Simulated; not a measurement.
# SrNbO₃ seen along its three axes

SrNbO₃, tetragonal, space group I4/mcm (No. 140), a = 5.655 Å and c = 8.067 Å. Cell and atoms were relaxed with PBEsol.

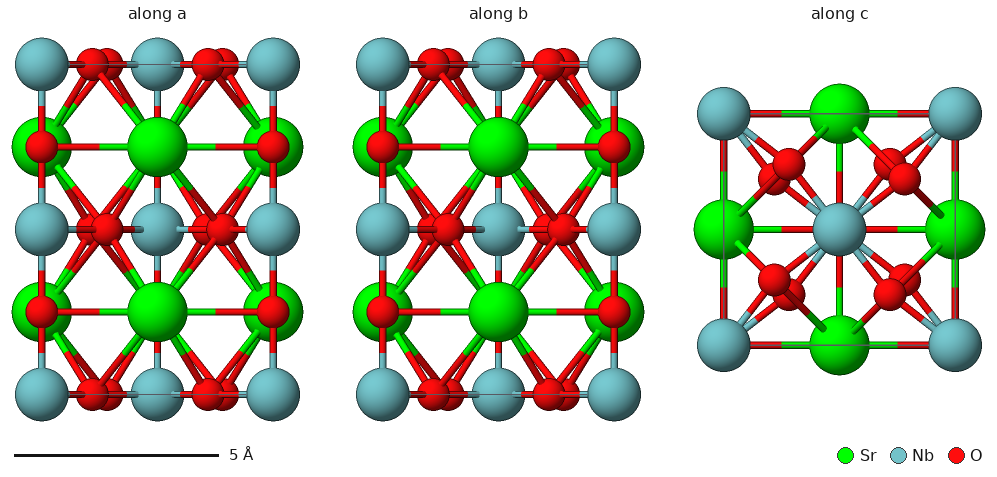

Down c the outline of the cell is a square, 5.66 Å on a side. The other two views show the cell's height c = 8.07 Å.

Atoms that lie behind one another merge in such a view: the 45 balls drawn show at 27 places down a, 27 places down b and 17 places down c.

Run time: 15 s on 4 threads of Intel Xeon 6975P-C (Granite Rapids), shared host (cell relaxation, PBEsol, SrNbO3, 10 atoms, k-mesh 10×10×10, cutoff 420 eV).
